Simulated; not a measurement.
# NbC (Niobocarbide, Fm-3m): phonons up a ladder of methods, part 2 of 3

Aim: how much do the phonons of NbC (Niobocarbide, Fm-3m) hang on the functional and the potentials, and what does each cost?

DFT PBEsol, scalar-relativistic, plane waves, PAW; PAW set soft_1 (the session's first sound run).

So far: The starting structure; Relaxation.

### Step 3. Relaxing to small forces for the phonons

Phonons need a cell at rest on their own settings, so the relaxation is repeated with tight tolerances on forces and stress on the k mesh and occupations of the first response run.

input.yaml reads:

```yaml
crystal:
  lattice:
    - [0.0, 2.2249334337, 2.2249334337]
    - [2.2249334337, 0.0, 2.2249334337]
    - [2.2249334337, 2.2249334337, 0.0]
  atoms:
    - { symbol: Nb, position: [0.0, 0.0, 0.0] }
    - { symbol: C, position: [0.5, 0.5, 0.5] }
kpoints:
  mp_grid: { grid: [16, 16, 16] }
hamiltonian:
  xc: pbesol
  pseudopotentials: { kind: paw, paw: { folder: soft_1 }, xc_functional: pbe }
scf:
  occupations: { method: methfessel_paxton, width: 0.2 }
output:
  forces: true
  stress: true
  eigenvalues: true
  write_density: true
  write_potential: true
  elf: true
  volumetric_format: npy
relax:
  adjacent_minimum: "off"
  f_tol: 0.001
  max_steps: 60
  cell: { stress_tol: 0.01 }
```

Run with:

```
$ dft run input.yaml --threads 4 --pin off --max-ram 16384MiB --backend cpu --events-out ev --progress --plain --runs-dir out
```

Numbers of over 12 decimals in the logs are rounded to 6 here.

Log:

```text
[...]
Crystal: 2 atoms, lattice volume = 22.028 Å³
Basis set: ecut = 420 eV, 411 PW (Γ), exchange–correlation on 48×48×48 points (8 copies of the dense FFT grid, shifted against one another)
Bands: 13, of which v1, the nominal top of the filled ones, is band 9 counted from 1 (8 counted from 0)
Symmetry: 48 space group operations
[...]
k-points: 145 of 4096
[...]
k-point 144: bands = [... 5 lower, 14.2763, 14.5435, 14.5435, 20.5402, 20.5402, 22.3040, 24.2757, 24.5431, ... 4 higher]
--- Relaxed structure (2 steps of the walk, 2 accepted, 1 SCFs on fresh bases) ---
[...]
cell:  # Å, volume = 22.0268 Å³
    - [0, 2.224882, 2.224882]
    - [2.224882, 0, 2.224882]
    - [2.224882, 2.224882, 0]
  atoms:
    - { symbol: Nb, position: [0, 0, 0] }
    - { symbol: C, position: [0.5, 0.5, 0.5] }
[key lines of the parts left out:]
SCF converged after 4 iterations
Free energy (F): -4743.416643 eV
Fermi energy:    18.956880 eV
P = ⅓ Tr σ = 0.0072 GPa (0.072 kbar)
```

It took 3.1 s on 4 threads of Arm Neoverse V1, shared host; peak memory 0.35 GiB.

Little changed from the start: no atom moved by 0.005 Å and no cell edge by 0.1 %.

This step gave:

```yaml
pressure: 0.007209 GPa
```

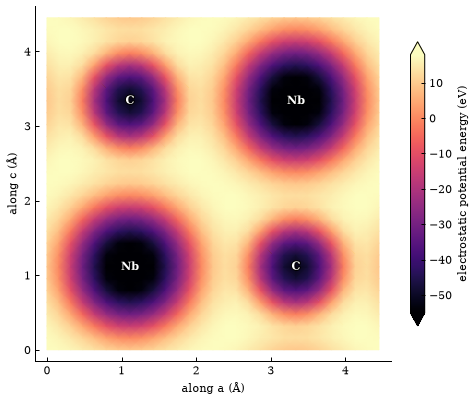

Electrostatic potential energy in the ac plane of the conventional cell at fractional y = 0.000, with atoms of Nb and C within 0.2 Å of it. With pseudopotentials it is smooth inside the atoms' cores, unlike the true potential. The map starts off the cell's origin, so that atoms lie inside it.

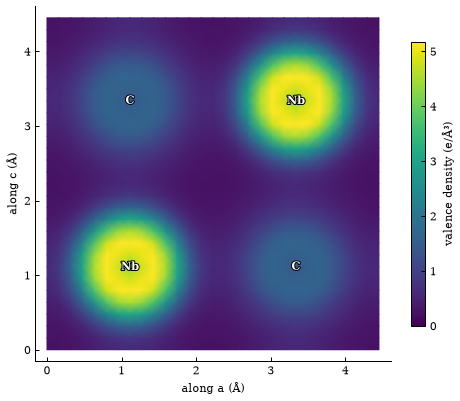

Valence density in the ac plane of the conventional cell at fractional y = 0.000, with atoms of Nb and C within 0.2 Å of it. It is the smooth field of the valence electrons, not physical close to the nuclei. The map starts off the cell's origin, so that atoms lie inside it.

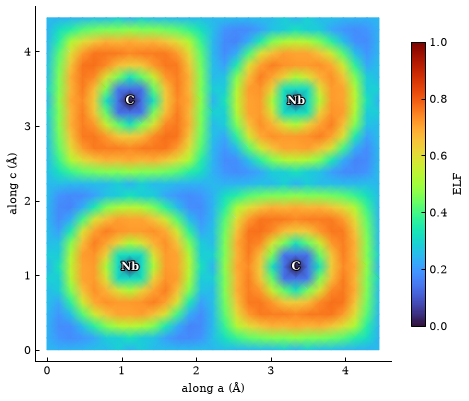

ELF in the ac plane of the conventional cell at fractional y = 0.000, with atoms of Nb and C within 0.2 Å of it. It is the smooth field of the valence electrons, not physical close to the nuclei. The map starts off the cell's origin, so that atoms lie inside it.

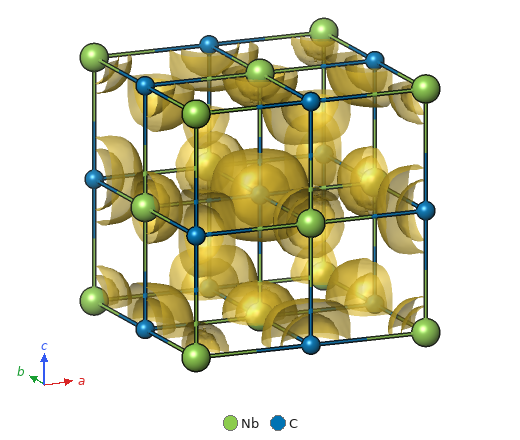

Surface of ELF = 0.7.

The forces vanish by symmetry and the pressure is 0.007 GPa, within the tolerances set. The cell now holds 11.01 Å³/atom.

### Step 4. Phonons at this level, level PBEsol, PAW; PAW set soft 1

Phonons at the base level, against which the other rungs are read.

input.yaml, the sections that differ from step 3:

```yaml
crystal:
  lattice:
    - [0.0, 2.2248820647, 2.2248820647]
    - [2.2248820647, 0.0, 2.2248820647]
    - [2.2248820647, 2.2248820647, 0.0]
  atoms:
    - { symbol: Nb, position: [0.0, 0.0, 0.0] }
    - { symbol: C, position: [0.5, 0.5, 0.5] }
output:
  eigenvalues: true
phonons:
  method: dfpt
# kpoints, hamiltonian, scf: as in step 3
# relax: removed
```

Log:

```text
[...]
Crystal: 2 atoms, lattice volume = 22.027 Å³
Basis set: ecut = 420 eV, 411 PW (Γ), exchange–correlation on 48×48×48 points (8 copies of the dense FFT grid, shifted against one another)
Bands: 13, of which v1, the nominal top of the filled ones, is band 9 counted from 1 (8 counted from 0)
Symmetry: 48 space group operations
k-points: 349 of 4096 (irreducible under 8 space group operations, time reversal used)
[...]
SCF iter   1: F=—  HF=-4745.563179 eV  |F-HF|=—  |Δ(HF+E_count)|=         —  Δρ=1.61e-1  dr2=8.31e0  ethr=3.10e-3  ⟨swp⟩=5.0  Hψ=48724  notcnv=0  defer=2
[...]
SCF iter   9: F=-4743.416643 eV  HF=-4743.416643 eV  |F-HF|=0.00e0  |Δ(HF+E_count)|=  8.19e-12  S|Δr|=    0.00e0  Δρ=2.99e-8  dr2=3.07e-14  ethr=1.00e-12  ⟨swp⟩=10.4  Hψ=29701  notcnv=0
SCF 1 converged in 9 iterations: F = -4743.416643 eV  dr2 = 3.07e-14
[...]
DFPT response loops at Γ: preconditioner auto → Kerker (q_TF=auto, 2.613 Å⁻¹) (partly filled bands, converged f_vac=0.000); β = 1.00, the filter's whole step (`scf.mixing.beta` (0.50) is not read by the response loops under this deck's `scf.mixing.preconditioner`; to damp them name `kerker` or `kerker_dos`, under which they read `scf.mixing.beta`, and type it under 1.00, their step now; both keys bind the ground state too); Broyden in place of MSR1
SCF converged after 9 iterations
[...]
Free energy (F): -4743.416643 eV
[...]
Internal energy: -4743.416509 eV  (E = F + TS)
E sigma→0 (E₀):  -4743.416610 eV
Entropy (-TS):   -0.000135 eV (-0.067 meV/atom)
Fermi energy:    18.956880 eV
Step filling:    the computed levels leave a gap of 0.0000 eV = 0.0 smearing widths at the electron count; against every level under it full and every level over it empty, smearing changes F+E_penalty+E_count by +0.099 meV and its σ→0 estimate by +0.132 meV
[...]
--- Band table (eV; the first three rows and the last of 349) ---
  k-point 0: bands = [... 5 lower, 17.6166, 17.6166, 17.6166, 18.7622, 18.7622, 18.7622, 19.3332, 19.3332, ... 4 higher]
  k-point 1: bands = [... 5 lower, 17.1550, 17.4555, 17.4555, 18.1584, 18.1584, 19.0272, 20.2985, 20.2985, ... 4 higher]
  k-point 2: bands = [... 5 lower, 16.2644, 16.6671, 16.6671, 18.2258, 18.2258, 19.4049, 21.6098, 21.6098, ... 4 higher]
  k-point 348: bands = [... 5 lower, 14.2763, 14.5435, 14.5435, 20.5402, 20.5402, 22.3040, 24.2757, 24.5431, ... 4 higher]
--- Phonons (Γ-DFPT): 2 representative perturbations + reference, on 349 of 4096 k-points (Σ response iterations 6) ---
  k mesh reduced under 8 symmetry operations, with k and −k counted as one. Each operation leaves every solved perturbation unchanged. A smaller set is not used because it would not reduce the number of displacements times k-points to solve
  ASR residual: 1.548e-5 → 0.000e0 eV/Å²; symmetrization residual: 8.359e-8 eV/Å²
  ASR residual per site (eV/Å²): 1.55e-5 1.76e-7
  Γ frequencies (cm⁻¹): 0.00 0.00 0.00 545.13 545.13 545.13
  non-analytic LO–TO correction: not included (Born effective charges unavailable; polar crystals: no LO–TO splitting at Γ)
```

It took 9.4 s on 4 threads; peak memory 0.59 GiB.

Reading the cycles: dr2 is the Hartree energy of the density residual (eV), the measure of convergence; HF is the Harris–Foulkes estimate of the energy, which meets the free energy F at convergence.

This step gave:

- sum-rule residual before enforcement: 1.55e-5 eV/Å²
- point group: m-3m
- highest optical mode at the zone centre (no LO-TO term): 545.1 cm⁻¹
- lowest optical zone-centre mode: 545.1 cm⁻¹

Patterns of degenerate modes are one choice out of their space. Modes at Γ, with each element's share of the kinetic energy:

```csv
mode,frequency (cm⁻¹),symmetry,Nb %,C %
1,0.0,acoustic,89,11
2,0.0,acoustic,89,11
3,0.0,acoustic,89,11
4,545.1,T1u,11,89
5,545.1,T1u,11,89
6,545.1,T1u,11,89
```

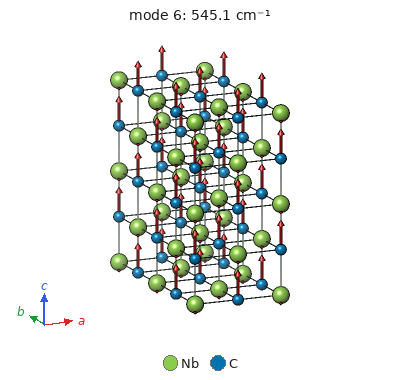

Displacement patterns of mode 6 at Γ; arrows are exaggerated. 1×2×2 conventional cells are drawn. Some periodic images of atoms are drawn too.

Acoustic zeros apart, the lowest mode solved is real, 545 cm⁻¹.

### Step 5. Relaxation at the next level, level LDA, PAW; PAW set soft 1

LDA is the simplest rung. It overbinds, so a smaller cell is to be expected. The cell is relaxed at this level first, starting from the base cell; the level goes from PBEsol, PAW; PAW set soft_1 to LDA, PAW; PAW set soft_1.

This step: DFT LDA, scalar-relativistic, plane waves, PAW; PAW set soft_1.

input.yaml, the sections that differ from step 4:

```yaml
hamiltonian:
  xc: lda
  pseudopotentials: { kind: paw, paw: { folder: soft_1 }, xc_functional: pbe }
output:
  forces: true
  stress: true
  eigenvalues: true
relax:
  adjacent_minimum: "off"
  f_tol: 0.001
  max_steps: 60
  cell: { stress_tol: 0.01 }
# crystal, kpoints, scf: as in step 4
# phonons: removed
```

Log:

```text
[...]
Crystal: 2 atoms, lattice volume = 22.027 Å³
Basis set: ecut = 420 eV, 411 PW (Γ)
Bands: 13, of which v1, the nominal top of the filled ones, is band 9 counted from 1 (8 counted from 0)
Symmetry: 48 space group operations
[...]
k-points: 145 of 4096
[...]
k-point 144: bands = [... 5 lower, 14.3869, 14.7021, 14.7021, 20.7198, 20.7198, 22.5294, 24.5483, 24.8893, ... 4 higher]
--- Relaxed structure (5 steps of the walk, 5 accepted, 2 SCFs on fresh bases) ---
[...]
cell:  # Å, volume = 21.6893 Å³
    - [0, 2.213461, 2.213461]
    - [2.213461, 0, 2.213461]
    - [2.213461, 2.213461, 0]
  atoms:
    - { symbol: Nb, position: [0, 0, 0] }
    - { symbol: C, position: [0.5, 0.5, 0.5] }
[key lines of the parts left out:]
SCF converged after 4 iterations
Free energy (F): -4686.866817 eV
Fermi energy:    19.118907 eV
P = ⅓ Tr σ = -0.0001 GPa (-0.001 kbar)
```

Elapsed: 6.2 s, on 4 threads; peak memory 0.35 GiB; 22 s of CPU time.

Step by step:

```csv
step,energy less that of the first step (eV),largest force component (eV/Å),pressure (GPa),volume (Å³)
1,0.0000,0.0000,-4.98,22.03
2,-0.0044,0.0000,2.67,21.52
3,-0.0057,0.0000,-0.06,21.70
4,-0.0057,0.0000,0.00,21.69
5*,-0.0053,0.0000,-0.02,21.69
6,-0.0053,0.0000,0.00,21.69
7*,-0.0053,0.0000,0.00,21.69
```

Relaxation steps marked * repeat the geometry before them on a plane-wave basis chosen anew for their cell, so energy and pressure can jump there.

The run keeps the 48 symmetry operations that it works with, so distortions that break them were not tested.

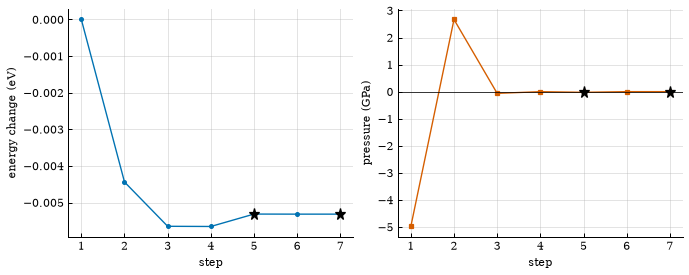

Energy and pressure along the relaxation. Stars mark steps on a basis chosen anew.

```csv
"conventional cell, symmetrised",before,after,change
a (Å),4.450,4.427,-0.5 %
b (Å),4.450,4.427,-0.5 %
c (Å),4.450,4.427,-0.5 %
volume (Å³/atom),11.01,10.84,-1.5 %
```

Final coordinates:

```
Nb C
1.0
     0.00000    2.21346    2.21346
     2.21346    0.00000    2.21346
     2.21346    2.21346    0.00000
Nb C
1 1
Direct
  0.00000 0.00000 0.00000
  0.50000 0.50000 0.50000
```

Numbers from this step:

| Property | Result |
| --- | --- |
| pressure | -5.71e-5 GPa |
| volume per atom | 10.84 Å³ |

The volume is 10.84 Å³/atom, -1.5 % against the base level.

The cell shrank by 1.5 % in volume.

### Step 6. Phonons at this level, level LDA, PAW; PAW set soft 1

Phonons at this level's own cell.

input.yaml, the sections that differ from step 5:

```yaml
crystal:
  lattice:
    - [0.0, 2.2134613957, 2.2134613957]
    - [2.2134613957, 0.0, 2.2134613957]
    - [2.2134613957, 2.2134613957, 0.0]
  atoms:
    - { symbol: Nb, position: [0.0, 0.0, 0.0] }
    - { symbol: C, position: [0.5, 0.5, 0.5] }
output:
  eigenvalues: true
phonons:
  method: dfpt
# kpoints, hamiltonian, scf: as in step 5
# relax: removed
```

Log:

```text
[...]
Crystal: 2 atoms, lattice volume = 21.689 Å³
Basis set: ecut = 420 eV, 411 PW (Γ), exchange–correlation on 48×48×48 points (8 copies of the dense FFT grid, shifted against one another)
Bands: 13, of which v1, the nominal top of the filled ones, is band 9 counted from 1 (8 counted from 0)
Symmetry: 48 space group operations
k-points: 349 of 4096 (irreducible under 8 space group operations, time reversal used)
[...]
k-point 2: bands = [... 5 lower, 16.3969, 16.7936, 16.7936, 18.3724, 18.3724, 19.5696, 21.8048, 21.8048, ... 4 higher]
  k-point 348: bands = [... 5 lower, 14.3869, 14.7021, 14.7021, 20.7198, 20.7198, 22.5294, 24.5483, 24.8893, ... 4 higher]
[...]
ASR residual: 8.436e-5 → 0.000e0 eV/Å²; symmetrization residual: 9.038e-8 eV/Å²
  ASR residual per site (eV/Å²): 8.44e-5 2.06e-5
  Γ frequencies (cm⁻¹): 0.00 0.00 0.00 554.55 554.55 554.55
[...]
[key lines of the parts left out:]
SCF converged after 9 iterations
Free energy (F): -4686.866817 eV
Fermi energy:    19.118906 eV
```

Elapsed: 9.3 s, on 4 threads; peak memory 0.58 GiB.

Patterns of degenerate modes are one choice out of their space. The modes at Γ (shares of kinetic energy by element, %):

```csv
mode,frequency (cm⁻¹),symmetry,Nb %,C %
1,0.0,acoustic,89,11
2,0.0,acoustic,89,11
3,0.0,acoustic,89,11
4,554.5,T1u,11,89
5,554.5,T1u,11,89
6,554.5,T1u,11,89
```

The highest optical mode at the zone centre (no LO-TO term) is 554.5 cm⁻¹, +9.4 cm⁻¹ against the base run, at a volume -1.5 % from the base.

### Step 7. Relaxation at the next level, level PBE, PAW; PAW set soft 1

PBE is the common GGA; it tends to give cells a little large. The cell is relaxed at this level first, starting from the base cell; the level goes from PBEsol, PAW; PAW set soft_1 to PBE, PAW; PAW set soft_1.

This step: DFT PBE, scalar-relativistic, plane waves, PAW; PAW set soft_1.

input.yaml reads:

```yaml
crystal:
  lattice:
    - [0.0, 2.2248820647, 2.2248820647]
    - [2.2248820647, 0.0, 2.2248820647]
    - [2.2248820647, 2.2248820647, 0.0]
  atoms:
    - { symbol: Nb, position: [0.0, 0.0, 0.0] }
    - { symbol: C, position: [0.5, 0.5, 0.5] }
kpoints:
  mp_grid: { grid: [16, 16, 16] }
hamiltonian:
  xc: pbe
  pseudopotentials: { kind: paw, paw: { folder: soft_1 } }
scf:
  occupations: { method: methfessel_paxton, width: 0.2 }
output:
  forces: true
  stress: true
  eigenvalues: true
relax:
  adjacent_minimum: "off"
  f_tol: 0.001
  max_steps: 60
  cell: { stress_tol: 0.01 }
```

Log:

```text
[...]
Crystal: 2 atoms, lattice volume = 22.027 Å³
Basis set: ecut = 420 eV, 411 PW (Γ), exchange–correlation on 48×48×48 points (8 copies of the dense FFT grid, shifted against one another)
Bands: 13, of which v1, the nominal top of the filled ones, is band 9 counted from 1 (8 counted from 0)
Symmetry: 48 space group operations
[...]
k-points: 145 of 4096
[...]
k-point 144: bands = [... 5 lower, 14.0048, 14.2448, 14.2448, 20.1161, 20.1161, 21.7841, 23.7232, 23.8866, ... 4 higher]
--- Relaxed structure (5 steps of the walk, 5 accepted, 2 SCFs on fresh bases) ---
[...]
cell:  # Å, volume = 22.5532 Å³
    - [0, 2.242469, 2.242469]
    - [2.242469, 0, 2.242469]
    - [2.242469, 2.242469, 0]
  atoms:
    - { symbol: Nb, position: [0, 0, 0] }
    - { symbol: C, position: [0.5, 0.5, 0.5] }
[key lines of the parts left out:]
SCF converged after 4 iterations
Free energy (F): -4804.347945 eV
Fermi energy:    18.589572 eV
P = ⅓ Tr σ = 0.0001 GPa (0.001 kbar)
```

It took 6.4 s on 4 threads; peak memory 0.36 GiB.

Relaxation path:

```csv
step,energy less that of the first step (eV),largest force component (eV/Å),pressure (GPa),volume (Å³)
1,0.0000,0.0000,7.46,22.03
2,-0.0087,0.0000,-3.21,22.80
3,-0.0114,0.0000,-0.12,22.56
4,-0.0115,0.0000,0.00,22.55
5*,-0.0120,0.0000,0.03,22.55
6,-0.0120,0.0000,0.00,22.55
7*,-0.0120,0.0000,0.00,22.55
```

Relaxation steps marked * repeat the geometry before them on a plane-wave basis chosen anew for their cell, so energy and pressure can jump there.

The run keeps the 48 symmetry operations that it works with, so distortions that break them were not tested.

```csv
"conventional cell, symmetrised",before,after,change
a (Å),4.450,4.485,+0.8 %
b (Å),4.450,4.485,+0.8 %
c (Å),4.450,4.485,+0.8 %
volume (Å³/atom),11.01,11.28,+2.4 %
```

The relaxed structure:

```xyz
2
Lattice="0.0000 2.2425 2.2425 2.2425 0.0000 2.2425 2.2425 2.2425 0.0000" Properties=species:S:1:pos:R:3 pbc="T T T"
Nb    0.0000    0.0000    0.0000
C     2.2425    2.2425    2.2425
```

The volume is 11.28 Å³/atom, +2.4 % against the base level.

The cell grew by 2.4 % in volume.

### Step 8. Phonons at this level, level PBE, PAW; PAW set soft 1

Phonons at this level's own cell.

input.yaml, the sections that differ from step 7:

```yaml
crystal:
  lattice:
    - [0.0, 2.2424685625, 2.2424685625]
    - [2.2424685625, 0.0, 2.2424685625]
    - [2.2424685625, 2.2424685625, 0.0]
  atoms:
    - { symbol: Nb, position: [0.0, 0.0, 0.0] }
    - { symbol: C, position: [0.5, 0.5, 0.5] }
output:
  eigenvalues: true
phonons:
  method: dfpt
# kpoints, hamiltonian, scf: as in step 7
# relax: removed
```

Log:

```text
[...]
Crystal: 2 atoms, lattice volume = 22.553 Å³
Basis set: ecut = 420 eV, 459 PW (Γ), exchange–correlation on 48×48×48 points (8 copies of the dense FFT grid, shifted against one another)
Bands: 13, of which v1, the nominal top of the filled ones, is band 9 counted from 1 (8 counted from 0)
Symmetry: 48 space group operations
k-points: 349 of 4096 (irreducible under 8 space group operations, time reversal used)
[...]
k-point 2: bands = [... 5 lower, 15.9661, 16.3535, 16.3535, 17.8896, 17.8896, 19.0197, 21.1555, 21.1555, ... 4 higher]
  k-point 348: bands = [... 5 lower, 14.0048, 14.2448, 14.2448, 20.1161, 20.1161, 21.7841, 23.7232, 23.8866, ... 4 higher]
[...]
ASR residual: 7.651e-5 → 0.000e0 eV/Å²; symmetrization residual: 6.704e-7 eV/Å²
  ASR residual per site (eV/Å²): 7.65e-5 2.67e-5
  Γ frequencies (cm⁻¹): 0.00 0.00 0.00 520.50 520.50 520.50
[...]
[key lines of the parts left out:]
SCF converged after 9 iterations
Free energy (F): -4804.347945 eV
Fermi energy:    18.589572 eV
```

Elapsed: 9.5 s, on 4 threads; peak memory 0.6 GiB; 35 s of CPU time.

The highest optical mode at the zone centre (no LO-TO term) is 520.5 cm⁻¹, -24.6 cm⁻¹ against the base run, at a volume +2.4 % from the base.

(Continued in part 3 of 3.)

[Logs are printed without paths, hosts, clocks, repeated set-up lines and the standing remarks that a program may print on its own settings, such as how far it seeks lower states.]

[Hosts, paths, dates, database ids (printed as entryN), source tags and the programs' standing remarks are cut or masked in the printed files.]
